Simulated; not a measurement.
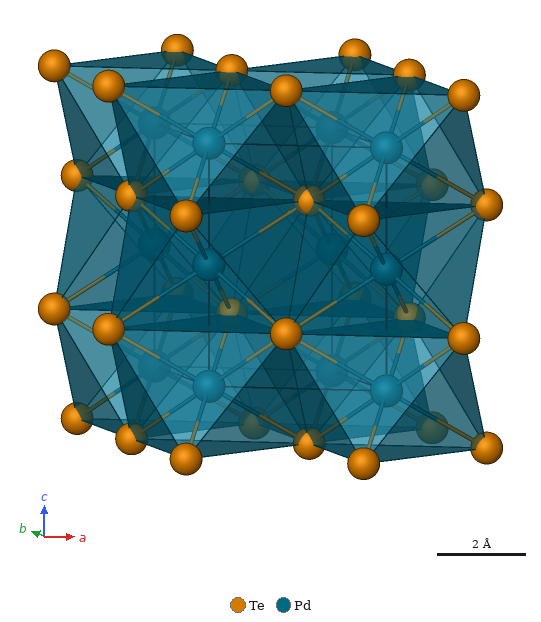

**Figure 1.** The structure (polyhedral view of the cell of the calculation, seen slightly off an axis; polyhedra are completed across the faces of the cell). An atom can appear more than once, as a periodic image.

Run report: PdTe, single-point calculation

PdTe (4 atoms in the cell), computed with DFT PBEsol, scalar-relativistic, plane waves, PAW, no spin polarisation.

The structure derives from an entry of the Crystallography Open Database. It belongs to a series of runs on one base structure; here: strain +0.000 along x and y, -0.015 along z, atoms carried along.

## Input
```yaml
crystal:
  lattice:
    - [4.1520982337, 0.0, 0.0]
    - [-2.0760491169, 3.5958225494, 0.0]
    - [0.0, 0.0, 5.5868215]
  atoms:
    - { symbol: Te, position: [0.3333333333, 0.6666666667, 0.25] }
    - { symbol: Te, position: [0.6666666667, 0.3333333333, 0.75] }
    - { symbol: Pd, position: [0.0, 0.0, 0.0] }
    - { symbol: Pd, position: [0.0, 0.0, 0.5] }
basis:
  ecutwfc: 420
kpoints:
  mp_grid: { grid: [12, 12, 8] }
hamiltonian:
  xc: pbesol
scf:
  occupations: { method: gaussian, width: 0.15 }
output:
  forces: true
  stress: true
  eigenvalues: true
  write_density: true
  write_potential: true
  elf: true
  volumetric_format: npy
```

Hardware: 1 thread of Arm Neoverse V1, 24 GiB of memory available, shared host.

Launch command:
```bash
dft run input.yaml --threads 1 --pin off --max-ram 2560MiB --backend cpu --events-out ev --progress --plain --runs-dir out
```

## Output
```
Engine: dft, aarch64-unknown-linux-gnu
Pseudopotentials: kind: paw
Pseudopotential: Te, paw, valence charge 16, recommended cutoff 420 eV (normal), Te.paw
Pseudopotential: Pd, paw, valence charge 18, recommended cutoff 420 eV (normal), Pd.paw
Functional definition: PBEsol
  exchange = pbesol_x
  correlation = pbesol_c
Crystal: 4 atoms, lattice volume = 83.412 Å³
Basis set: ecut = 420 eV, 1621 PW (Γ), exchange–correlation on 60×60×80 points (8 copies of the dense FFT grid, shifted against one another)
Bands: 41, of which v1, the nominal top of the filled ones, is band 34 counted from 1 (33 counted from 0)
Symmetry: 24 space group operations
Space group: P63/mmc (ITA 194), of the structure as read, at distance tolerance 4.4e-5 Å
k-points: 95 of 1152
Non-local potential: Te, projectors of the file, l = 0: 2, l = 1: 2, l = 2: 2, l = 3: 2
Non-local potential: Pd, projectors of the file, l = 0: 2, l = 1: 2, l = 2: 2, l = 3: 1
PAW form: soft (Blöchl's): semilocal exchange-correlation on the pseudo side does not see the compensation charge
PAW frozen core: Te, regenerated for the run's functional, and the local potential with it (the file was generated under x = pbe(κ = 0.804, μ = 0.2195149727645171), c = pbe(β = 0.06672455060314922))
PAW frozen core: Pd, regenerated for the run's functional, and the local potential with it (the file was generated under x = pbe(κ = 0.804, μ = 0.2195149727645171), c = pbe(β = 0.06672455060314922))
PAW one-centre angular grid: Te, 590 points (default); XC on 64 Gauss nodes
PAW one-centre angular grid: Pd, 590 points (default); XC on 64 Gauss nodes
Initial density: superposition of atomic densities (neutral atoms: chi_scale 0, normalization atom), corrected by the library's trained network
Initial wavefunctions: pseudopotential atomic-orbital guess
Functional: x = pbesol(κ = 0.804, μ = 0.12345679012345678), c = pbesol(β = 0.046)
SCF iter   1: F=—  HF=-27617.865526 eV  |F-HF|=—  |Δ(HF+E_count)|=         —  Δρ=8.89e-3  dr2=7.27e-2  ethr=1.77e-3  ⟨swp⟩=7.0  Hψ=15821  notcnv=0
preconditioner: auto → LDOS  [metal: Δε(μ)=0.015 eV  Ē_g=8.749 eV  σ=0.150 eV  W_gap=0.06  n_scr=22 (ndim 8)  ℏωp=23.0 eV  f_vac=0.020  D(μ)=2.21/eV (n_scr^D=20)  β→1.0]
SCF iter   2: F=—  HF=-27617.857892 eV  |F-HF|=—  |Δ(HF+E_count)|=   7.63e-3  Δρ=6.25e-3  dr2=2.47e-2  ethr=1.07e-4  ⟨swp⟩=2.0  Hψ=7958  notcnv=0  defer=23
SCF iter   3: F=—  HF=-27617.849883 eV  |F-HF|=—  |Δ(HF+E_count)|=   8.01e-3  Δρ=8.94e-4  dr2=7.53e-4  ethr=3.64e-5  ⟨swp⟩=2.0  Hψ=6770  notcnv=0  defer=23
SCF iter   4: F=—  HF=-27617.849745 eV  |F-HF|=—  |Δ(HF+E_count)|=   1.38e-4  Δρ=8.19e-5  dr2=5.62e-6  ethr=1.11e-6  ⟨swp⟩=2.0  Hψ=4810  notcnv=0  defer=23
SCF iter   5: F=—  HF=-27617.849752 eV  |F-HF|=—  |Δ(HF+E_count)|=   6.95e-6  Δρ=1.43e-5  dr2=1.48e-7  ethr=8.27e-9  ⟨swp⟩=3.0  Hψ=7432  notcnv=0  defer=23
SCF iter   6: F=-27617.849752 eV  HF=-27617.849752 eV  |F-HF|=3.27e-10  |Δ(HF+E_count)|=   2.71e-8  Δρ=2.05e-6  dr2=2.34e-9  ethr=1.47e-10  ⟨swp⟩=13.6  Hψ=26986  notcnv=0
SCF 1 converged in 6 iterations: F = -27617.849752 eV  dr2 = 2.34e-9
  greatest PAW one-centre occupation: 0.999 electrons in one spin orbital (limit 2), on the Pd atom at site 3 (counted from 0), in its partial waves of l = 0
```

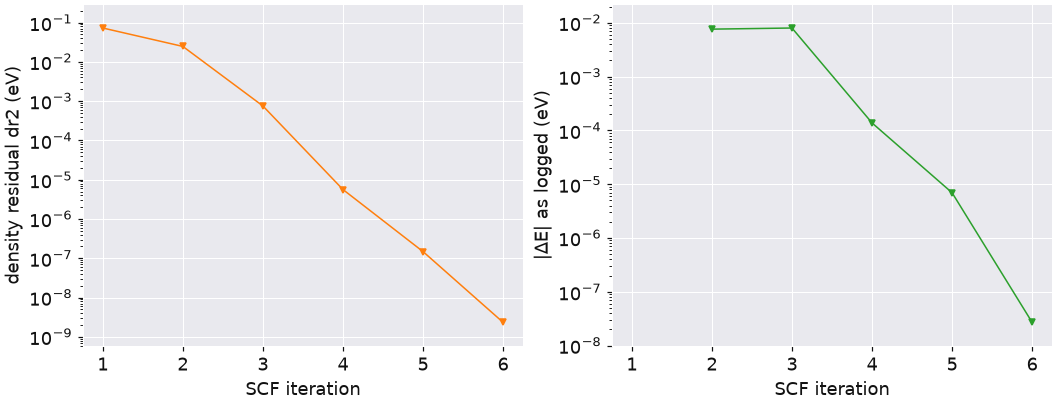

**Figure 2.** Convergence of the self-consistent field: density residual dr2 and size of the energy change against the SCF iteration. The residual falls at every step.

```
SCF converged after 6 iterations
Free energy (F): -27617.849752 eV
Harris-Foulkes:  -27617.849752 eV  (|F-HF|=3.27e-10)
Internal energy: -27617.825232 eV  (E = F + TS)
E sigma→0 (E₀):  -27617.837492 eV
Entropy (-TS):   -0.024520 eV (-6.130 meV/atom)
Fermi energy:    15.129038 eV
--- Per-component energies (eV) ---
  E_band       = -808.908947
  E_kinetic    = 1394.647826
  E_local      = -6475.880359  (includes V_loc(G=0)·N_el)
  E_nonlocal   = -175.470262
  E_hartree    = 3252.267234
  E_xc         = -584.316386
  E_vxc        = -633.684028  (∫ρ·V_xc dr)
  E_paw        = -16541.433078  (= ΣΔE_a)
  E_vpaw       = -1423.056605  (= ΣTr[D̂ρ^β])
  E_aug_tail   = 0.000046  (compensation charges beyond the density's cutoff)
  E_ewald      = -8488.994932
  E_core_change = 1.354679  (= ΣΔE_core)
  E_smearing   = -0.024520  (= −TS)
  E_closure    = -0.000000  (closes the sum)
  Σ components = -27617.849752   (vs F -27617.849752, Δ=0.00e0)
--- Forces (eV/Å), atoms counted from 1 ---
  atom   1  Te    -0.00000000    -0.00000000    -0.00000000
  atom   2  Te     0.00000000     0.00000000     0.00000000
  atom   3  Pd     0.00000000    -0.00000000    -0.00000000
  atom   4  Pd     0.00000000    -0.00000000     0.00000000
  max |Σ_I F_I| component: 1.16e-18 eV/Å
--- Stress (GPa, compression-positive) ---
        0.832601       0.000000      -0.000000
        0.000000       0.832601      -0.000000
       -0.000000      -0.000000       1.203032
  P = ⅓ Tr σ = 0.9561 GPa (9.561 kbar)
--- Band table (eV; the first three rows and the last of 95) ---
  k-point 0: bands = ["-69.4987", "-69.4834", "-35.3397", "-35.2954", "-35.2954", "-35.2766", "-35.2766", "-35.1480", "-22.3839", "-22.3839", "-22.3776", "-22.3776", "-22.3765", "-22.3757", "-22.3754", "-22.3754", "-22.3709", "-22.3709", "1.5029", "4.0209", "8.5058", "9.5444", "9.5444", "10.4807", "11.3396", "11.3396", "11.8511", "11.8511", "12.9747", "12.9747", "13.9871", "13.9871", "14.9635", "15.6793", "16.9233", "16.9233", "17.3297", "18.4945", "20.2807", "20.2807", "23.2176"]
  k-point 1: bands = ["-69.4981", "-69.4840", "-35.3325", "-35.2947", "-35.2947", "-35.2774", "-35.2774", "-35.1553", "-22.3835", "-22.3835", "-22.3777", "-22.3777", "-22.3765", "-22.3757", "-22.3754", "-22.3754", "-22.3713", "-22.3713", "1.5662", "3.8505", "8.7497", "9.6012", "9.6012", "10.5565", "11.3828", "11.3828", "11.6931", "11.6931", "12.8029", "12.8029", "14.2831", "14.2831", "14.7082", "15.2588", "16.8718", "16.8718", "17.5760", "18.8534", "20.3112", "20.3112", "22.8375"]
  k-point 2: bands = ["-69.4964", "-69.4856", "-35.3119", "-35.2927", "-35.2927", "-35.2794", "-35.2794", "-35.1763", "-22.3825", "-22.3825", "-22.3780", "-22.3780", "-22.3764", "-22.3758", "-22.3752", "-22.3752", "-22.3721", "-22.3721", "1.7536", "3.4368", "9.3697", "9.7695", "9.7695", "10.7550", "11.3057", "11.3057", "11.5088", "11.5088", "12.5224", "12.5224", "14.1454", "14.4058", "14.8557", "14.8557", "16.7102", "16.7102", "18.1533", "19.5006", "20.4146", "20.4146", "22.1371"]
  k-point 94: bands = ["-69.4910", "-69.4910", "-35.2876", "-35.2876", "-35.2872", "-35.2872", "-35.2442", "-35.2442", "-22.3807", "-22.3807", "-22.3782", "-22.3782", "-22.3755", "-22.3755", "-22.3748", "-22.3748", "-22.3715", "-22.3715", "3.3162", "3.3162", "9.2301", "9.2301", "9.9501", "9.9501", "10.7201", "10.7201", "12.0230", "12.0230", "12.0905", "12.0905", "12.7691", "12.7691", "13.1279", "13.1279", "17.3121", "17.3121", "20.5280", "20.5280", "20.8012", "20.8012", "23.3176"]
```

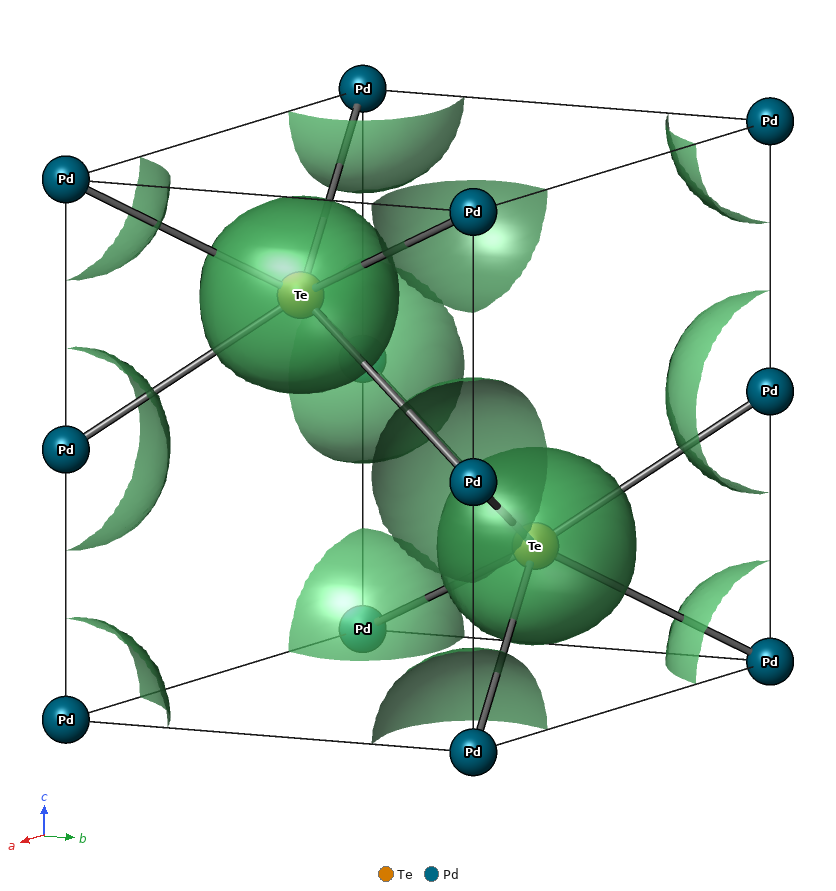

**Figure 3.** Isosurface of the valence pseudo-density at 0.6 e/Å³ (green), seen at an oblique angle. Sticks mark near contacts. The outline is the cell set on symmetry axes. At this value the density breaks into separate islands; it holds about 80 % of the electrons treated as valence (semicore included). It is pinched off along the Te–Pd (2.77 Å) contacts. On the grid the lowest density along these lines, outside the cores, is 0.36 e/Å³ (Te–Pd, 2.77 Å). Core electrons are frozen (PAW), so the fields are smoothed inside the atomic spheres.

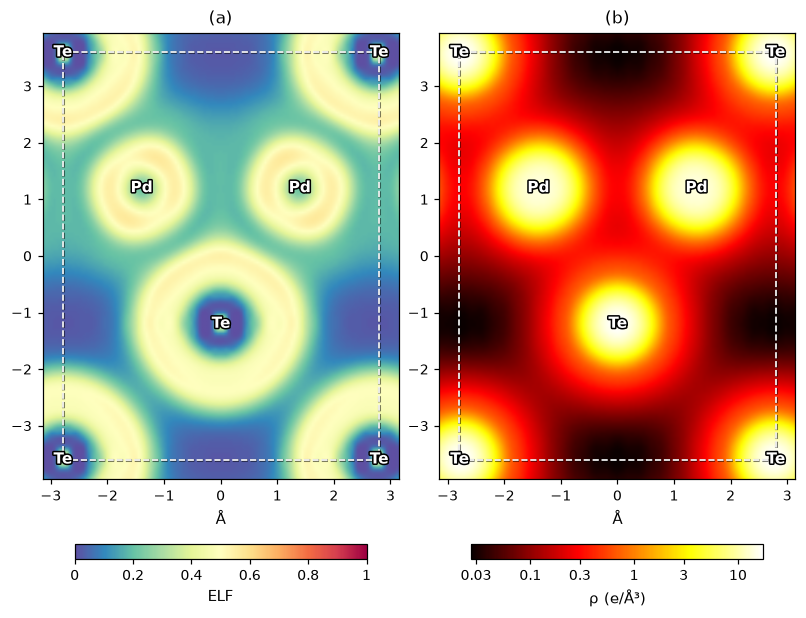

**Figure 4.** (a) electron localisation function; (b) valence electron density on the (110) plane of the conventional cell. Atoms in the plane: Te and Pd. Te–Pd (2.77 Å): the density is about 0.36 e/Å³ at the midpoint; the ELF peaks at about 0.55 in the valence shell of Te, 1.1 Å from its nucleus, and drops to about 0.20 between the two atoms. Away from the nuclei the density in this plane falls to 0.03 e/Å³ at its lowest. The strong features right at Pd lie inside the PAW spheres (semicore, d or f shells) and say nothing about bonding.

## Key numbers

- outcome: converged
- space group (tolerance 0.01 Å): P6₃/mmc (194)
- electrons treated: 68
- free energy: −27617.8498 eV
- Fermi energy: 15.129 eV
- gap on the k-point mesh: none (metallic)
- pressure: 0.96 GPa
- largest force (length of the vector): under 0.001 eV/Å
- wall time: 23 s
- peak memory: 0.48 GiB
